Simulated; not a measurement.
**K3LuV2O8: does it carry moments?**

Several magnetic starts are tried on K3LuV2O8.

Main program and level: unnamed code; PBE with U = 2.88 eV on V d; plane waves, collinear spin, no spin–orbit coupling.

**1. Set-up**

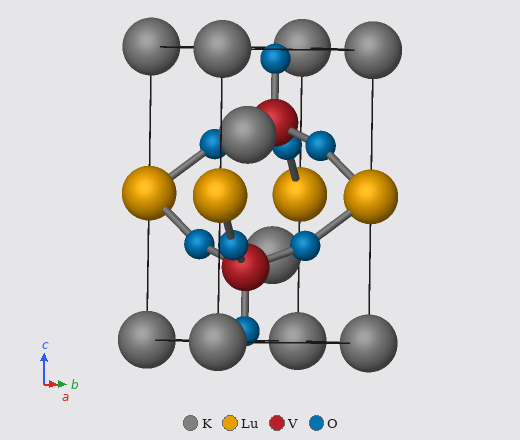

The starting structure, seen slightly off an axis (potassium grey, lutetium orange, vanadium red, oxygen blue). Some periodic images of atoms are drawn too.

**2. A first run with parallel moments**

One run in the crystal's own cell, under PBE with U = 2.88 eV on V d, shows which elements keep a moment. Transition or f elements with 0.3 μB or more enter the spin model; moments induced on other atoms do not.

Input file input.yaml:

```yaml
crystal:
  lattice:
    - [5.855, 0.0, 0.0]
    - [-2.9275, 5.070578739, 0.0]
    - [0.0, 0.0, 7.578]
  atoms:
    - { symbol: K, position: [0.0, 0.0, 0.0] }
    - { symbol: K, position: [0.666666667, 0.333333333, 0.7058] }
    - { symbol: K, position: [0.333333333, 0.666666667, 0.2942] }
    - { symbol: Lu, position: [0.0, 0.0, 0.5] }
    - { symbol: V, position: [0.666666667, 0.333333333, 0.2541], spin: 2.0 }
    - { symbol: V, position: [0.333333333, 0.666666667, 0.7459], spin: 2.0 }
    - { symbol: O, position: [0.666666667, 0.333333333, 0.036] }
    - { symbol: O, position: [0.333333333, 0.666666667, 0.964] }
    - { symbol: O, position: [0.3485, 0.17425, 0.3298] }
    - { symbol: O, position: [0.82575, 0.17425, 0.3298] }
    - { symbol: O, position: [0.82575, 0.6515, 0.3298] }
    - { symbol: O, position: [0.17425, 0.3485, 0.6702] }
    - { symbol: O, position: [0.17425, 0.82575, 0.6702] }
    - { symbol: O, position: [0.6515, 0.82575, 0.6702] }
magnetization:
  spin_polarized: true
kpoints:
  mp_grid: { grid: [5, 5, 4] }
hamiltonian:
  xc: pbe
  hubbard: { sites: [{ species: V, l: d, u_eff: 2.88 }] }
scf:
  occupations: { method: fermi_dirac, width: 0.05 }
output:
  eigenvalues: true
```

Run with:

```sh
$ dft run input.yaml --threads 8 --pin off --max-ram 30720MiB --backend cuda --events-out ev --progress --plain --runs-dir out --max-vram 78GiB
```

Numbers of over 12 decimals in the logs are rounded to 6 here.

What it wrote:

```text
K: projections on atomic orbitals take those of the free atom [Ne] 3s2 3p6 4s1, of charge +0.00 (hamiltonian.pseudopotentials.projection_atoms); the dataset's partial waves leave at most 2.3e-7 of an orbital's norm unspanned inside its sphere
Lu: projections on atomic orbitals take those of the free atom [Kr 4d10] 4f14 5s2 5p6 5d1 6s2, of charge +0.00 (hamiltonian.pseudopotentials.projection_atoms); the dataset's partial waves leave at most 5.1e-5 of an orbital's norm unspanned inside its sphere
V: projections on atomic orbitals take those of the free atom [Ne] 3s2 3p6 3d3 4s2, of charge +0.00 (hamiltonian.pseudopotentials.projection_atoms); the dataset's partial waves leave at most 5.8e-7 of an orbital's norm unspanned inside its sphere
O: projections on atomic orbitals take those of the free atom [He] 2s2 2p4, of charge +0.00 (hamiltonian.pseudopotentials.projection_atoms); the dataset's partial waves leave at most 1.9e-8 of an orbital's norm unspanned inside its sphere
Engine: dft, aarch64-unknown-linux-gnu
Pseudopotentials: kind: paw
Pseudopotential: K, paw, valence charge 9, recommended cutoff 420 eV (normal), K.paw
Pseudopotential: Lu, paw, valence charge 25, recommended cutoff 420 eV (normal), Lu.paw
Pseudopotential: V, paw, valence charge 13, recommended cutoff 420 eV (normal), V.paw
Pseudopotential: O, paw, valence charge 6, recommended cutoff 420 eV (normal), O.paw
Functional definition: PBE
  parameter kappa = 0.804
  parameter beta = 0.066725
  exchange = pbe_x(kappa = kappa, mu = beta*pi^2/3)
  correlation = pbe_c(beta = beta)
device memory: the entry about to start is reckoned to put 14.4 GiB on a device that reports 150.8 GiB free (of which the cap on the GPU budget leaves the run 78.0 GiB)
GPU FFT provider: cuFFT
GPU libraries: cuBLAS 13.8.1, cuFFT 12.4.0, cuSOLVER 12.3.2
GPU matrix products: emulated (plane waves: as basis.precision tells), large ones in fixed point in workspaces of 1.00 GiB
Crystal: 14 atoms, lattice volume = 224.977 Å³
Basis set: ecut = 420 eV, 4393 PW (Γ)
Bands: 79, of which v1, the nominal top of the filled ones, is band 63 counted from 1 (62 counted from 0)
Symmetry: 12 space group operations
Space group: P-3m1 (ITA 164), of the structure as read, at distance tolerance 6.1e-5 Å
Magnetic group: BNS 164.85 (UNI 1315), of the structure as read, at distance tolerance 6.1e-5 Å
k-points: 17 of 100
Non-local potential: K, projectors of the file, l = 0: 3, l = 1: 2, l = 2: 2
Non-local potential: Lu, projectors of the file, l = 0: 3, l = 1: 2, l = 2: 2, l = 3: 3
Non-local potential: V, projectors of the file, l = 0: 3, l = 1: 2, l = 2: 3, l = 3: 1
Non-local potential: O, projectors of the file, l = 0: 2, l = 1: 2, l = 2: 1
[...]
SCF iter  19: F=-29719.901978 eV  HF=-29719.901978 eV  |F-HF|=2.18e-11  |Δ(HF+E_count)|=  6.77e-10  Δρ=3.44e-7 (↑3.05e-7 ↓3.44e-7)  dr2=1.62e-10  dr2_m=1.53e-10  M=0.000 μB ∫|m|=0.000 μB  β_m=0.78  ethr=5.12e-12  ⟨swp⟩=2.0  Hψ=9195  notcnv=0
SCF iter  20: F=-29719.901978 eV  HF=-29719.901978 eV  |F-HF|=6.55e-11  |Δ(HF+E_count)|=  6.33e-10  Δρ=9.35e-8 (↑9.04e-8 ↓9.35e-8)  dr2=2.94e-11  dr2_m=1.12e-11  M=0.000 μB ∫|m|=0.000 μB  ethr=1.00e-12  ⟨swp⟩=2.0  Hψ=9371  notcnv=0
SCF 1 converged in 20 iterations: F = -29719.901978 eV  dr2 = 2.94e-11
[...]
WARN: the starting moments were not kept: the SCF closed with an absolute magnetisation of 6.0e-6 μB, where they sum to 4 μB in size (2 sites). That is at most 0.1 of that sum. Measured as dr2_m measures the in/out step, that magnetisation stands 3.6e-12 eV from none, at or under the dr2_threshold of 1.0e-7 eV: it is no larger than a step whose dr2_m would equal this threshold. The system may hold no moment; this SCF [...]
SCF converged after 20 iterations
Magnetization: 0.0000 μB (63.0000 up, 63.0000 down)
Absolute magnetization: 0.0000 μB (∫|ρ↑−ρ↓|, with the PAW one-centre terms)
Spin contamination: 0.0000 ħ² per cell (⟨S²⟩ above its minimum at these occupations)
Per-site moments (μB) at R_I (Å): [(-1.4677170663324254e-8, 1.262597), (-1.4899951013698904e-8, 1.032180), (-1.4899950756973794e-8, 1.032180), (-2.122441052029369e-8, 0.902438), (-9.815390485024894e-8, 0.681764), (-9.815390481882073e-8, 0.681764), (-1.7816777088626823e-7, 0.681764), (-1.7816777093885044e-7, 0.681764), (4.37444712946618e-7, 0.706301), (4.3744471302586857e-7, 0.706301), (4.374447131260231e-7, 0.706301), (4.3744471311294986e-7, 0.706301), (4.374447130642968e-7, 0.706301), (4.3744471299126336e-7, 0.706301)]
Free energy (F): -29719.901978 eV
Harris-Foulkes:  -29719.901978 eV  (|F-HF|=6.55e-11)
Internal energy: -29719.901978 eV  (E = F + TS)
E sigma→0 (E₀):  -29719.901978 eV
Fermi energy:    6.941097 eV
--- Per-component energies (eV) ---
  E_band       = -1051.519625
  E_kinetic    = 3264.516096
  E_local      = -17263.619570  (includes V_loc(G=0)·N_el)
  E_nonlocal   = 895.386819
  E_hartree    = 7148.572202
  E_xc         = -1480.350063
  E_vxc        = -1843.556631  (∫ρ·V_xc dr)
  E_hubbard    = 6.372796  (on-site DFT+U / exact-exchange correction)
  E_vhub       = 3.144220  (the Hubbard potential's part of the band-sum identity)
  E_paw        = -13203.355811  (= ΣΔE_a)
  E_vpaw       = -404.555553  (= ΣTr[D̂ρ^β])
  E_aug_tail   = 0.020047  (compensation charges beyond the density's cutoff)
  E_ewald      = -9087.444495
  E_smearing   = -0.000000  (= −TS)
  E_closure    = 0.000000  (closes the sum)
  Σ components = -29719.901978   (vs F -29719.901978, Δ=0.00e0)
--- Band table (eV; the first three rows and the last of 34) ---
  k-point 0 ↑: bands = [... 59 lower, 4.8417, 4.8650, 4.9901, 4.9901, 8.7051, 8.7051, 9.3606, 9.3606, ... 12 higher]
  k-point 1 ↑: bands = [... 59 lower, 4.7411, 4.8644, 5.0221, 5.0221, 8.7590, 8.7590, 9.3435, 9.3435, ... 12 higher]
  k-point 2 ↑: bands = [... 59 lower, 4.7171, 4.8637, 5.0349, 5.0349, 8.8171, 8.8171, 9.3216, 9.3216, ... 12 higher]
  k-point 16 ↓: bands = [... 59 lower, 4.6021, 4.8423, 4.8586, 4.8616, 9.1232, 9.1933, 9.3393, 9.3656, ... 12 higher]
Occupation matrices written to <dir>
```

Wall time 3.3 s (1 × NVIDIA GB200 with 8 threads of Arm Neoverse V2, shared host); peak memory 1.2 GiB.

In the SCF lines HF is the Harris–Foulkes energy and dr2 the Hartree energy of the density residual, in eV; the loop may stop once dr2 is under the threshold and the program's other checks hold. Hψ counts applications of the Hamiltonian.

No atom keeps a moment above 0.05 μB.

The run ends non-magnetic; no element reaches 0.3 μB.

**3. Parallel+ start**

The parallel start is run again with a narrower occupation width, which is kinder to small moments.

input.yaml, as its differences from that of step 2:

```diff
@@ -28,3 +28,3 @@
 scf:
-  occupations: { method: fermi_dirac, width: 0.05 }
+  occupations: { method: fermi_dirac, width: 0.04 }
 output:
```

What it wrote:

```text
[...]
GPU FFT provider: cuFFT
GPU libraries: cuBLAS 13.8.1, cuFFT 12.4.0, cuSOLVER 12.3.2
[...]
Crystal: 14 atoms, lattice volume = 224.977 Å³
Basis set: ecut = 420 eV, 4393 PW (Γ)
Bands: 79, of which v1, the nominal top of the filled ones, is band 63 counted from 1 (62 counted from 0)
[... 1 set-up line left out ...]
[...]
k-points: 17 of 100
[...]
Starting moments: Σ|m| = 4 μB on 2 of 14 sites
[...]
GPU buffer pool allocated for 86400 grid points (all kernels)
[...]
SCF iter   1: F=—  HF=-29723.193399 eV  |F-HF|=—  |Δ(HF+E_count)|=         —  Δρ=5.78e-2 (↑5.78e-2 ↓4.44e-2)  dr2=1.76e1  dr2_m=2.68e0  M=0.000 μB ∫|m|=2.505 μB  β_m=0.30  ethr=3.10e-3  ⟨swp⟩=7.3  Hψ=12088  notcnv=0  defer=17
[...]
SCF iter  19: F=-29719.901978 eV  HF=-29719.901978 eV  |F-HF|=2.62e-10  |Δ(HF+E_count)|=   2.46e-9  Δρ=3.71e-7 (↑1.92e-7 ↓3.71e-7)  dr2=1.84e-10  dr2_m=1.20e-10  M=0.000 μB ∫|m|=0.000 μB  ethr=1.21e-11  ⟨swp⟩=2.0  Hψ=8810  notcnv=0
SCF 1 converged in 19 iterations: F = -29719.901978 eV  dr2 = 1.84e-10
[...]
SCF converged after 19 iterations
Magnetization: 0.0000 μB (63.0000 up, 63.0000 down)
Absolute magnetization: 0.0000 μB (∫|ρ↑−ρ↓|, with the PAW one-centre terms)
[...]
Per-site moments (μB) at R_I (Å): [(-2.3148338563258757e-8, 1.262597), (-2.9014249996140846e-8, 1.032180), (-2.9014250076376608e-8, 1.032180), (-8.932905083475926e-8, 0.902438), (9.53996613268389e-7, 0.681764), (9.539966132498902e-7, 0.681764), (-2.1894448151738643e-6, 0.681764), (-2.189444815260327e-6, 0.681764), (7.882706240241032e-7, 0.706301), (7.882706238383016e-7, 0.706301), (7.882706241757454e-7, 0.706301), (7.882706241757515e-7, 0.706301), (7.882706238010905e-7, 0.706301), (7.882706240146e-7, 0.706301)]
Free energy (F): -29719.901978 eV
[...]
Internal energy: -29719.901978 eV  (E = F + TS)
E sigma→0 (E₀):  -29719.901978 eV
Fermi energy:    6.931829 eV
[...]
--- Band table (eV; the first three rows and the last of 34) ---
  k-point 0 ↑: bands = [... 59 lower, 4.8417, 4.8650, 4.9901, 4.9901, 8.7051, 8.7051, 9.3606, 9.3606, ... 12 higher]
  k-point 1 ↑: bands = [... 59 lower, 4.7411, 4.8644, 5.0221, 5.0221, 8.7590, 8.7590, 9.3435, 9.3435, ... 12 higher]
  k-point 2 ↑: bands = [... 59 lower, 4.7171, 4.8637, 5.0349, 5.0349, 8.8171, 8.8171, 9.3216, 9.3216, ... 12 higher]
  k-point 16 ↓: bands = [... 59 lower, 4.6021, 4.8423, 4.8586, 4.8615, 9.1232, 9.1933, 9.3393, 9.3656, ... 12 higher]
Occupation matrices written to <dir>
```

The job ended after 3.3 s (1 × NVIDIA GB200 with 8 threads; peak memory 1.3 GiB).

No atom keeps a moment above 0.05 μB.

The run ends non-magnetic.

**4. Compensated +− start**

Some crystals lose a parallel moment but keep an opposed one, so this pattern is tried.

input.yaml, as its differences from that of step 3:

```diff
@@ -11,3 +11,3 @@
     - { symbol: V, position: [0.666666667, 0.333333333, 0.2541], spin: 2.0 }
-    - { symbol: V, position: [0.333333333, 0.666666667, 0.7459], spin: 2.0 }
+    - { symbol: V, position: [0.333333333, 0.666666667, 0.7459], spin: -2.0 }
     - { symbol: O, position: [0.666666667, 0.333333333, 0.036] }
```

What it wrote:

```text
[...]
GPU FFT provider: cuFFT
GPU libraries: cuBLAS 13.8.1, cuFFT 12.4.0, cuSOLVER 12.3.2
[...]
Crystal: 14 atoms, lattice volume = 224.977 Å³
Basis set: ecut = 420 eV, 4393 PW (Γ)
Bands: 79, of which v1, the nominal top of the filled ones, is band 63 counted from 1 (62 counted from 0)
Symmetry: 6 space group operations
[...]
k-point 0 ↑: bands = [... 59 lower, 4.8417, 4.8650, 4.9901, 4.9901, 8.7051, 8.7051, 9.3606, 9.3606, ... 12 higher]
  k-point 1 ↑: bands = [... 59 lower, 4.7411, 4.8644, 5.0221, 5.0221, 8.7590, 8.7590, 9.3435, 9.3435, ... 12 higher]
  k-point 2 ↑: bands = [... 59 lower, 4.7171, 4.8637, 5.0349, 5.0349, 8.8171, 8.8171, 9.3216, 9.3216, ... 12 higher]
  k-point 16 ↓: bands = [... 59 lower, 4.6021, 4.8423, 4.8586, 4.8616, 9.1232, 9.1933, 9.3393, 9.3656, ... 12 higher]
Occupation matrices written to <dir>
[key lines of the parts left out:]
SCF converged after 20 iterations
Magnetization: 0.0000 μB (63.0000 up, 63.0000 down)
Free energy (F): -29719.901978 eV
Fermi energy:    6.931830 eV
```

Wall time 6 s (1 × NVIDIA GB200 with 8 threads); peak memory 1.4 GiB.

No atom keeps a moment above 0.05 μB.

The run ends non-magnetic.

**5. Outcome**

* start “parallel ++”: non-magnetic
* start “compensated +−”: non-magnetic

**Reading.** K3LuV2O8 keeps no moment at this level from any start that finished.

[Logs and program files are shortened in this print: banners, set-up blocks, solver, clock and traceback lines can be left out without a mark of their own.]

[Logs are printed without paths, hosts, clocks, repeated set-up lines and the standing remarks that a program may print on its own settings, such as how far it seeks lower states.]

[Hosts, paths, dates, database ids (printed as entryN), source tags and the programs' standing remarks are cut or masked in the printed files.]

[Where a cell is said to come from a database of computed structures, the database is the Materials Project.]
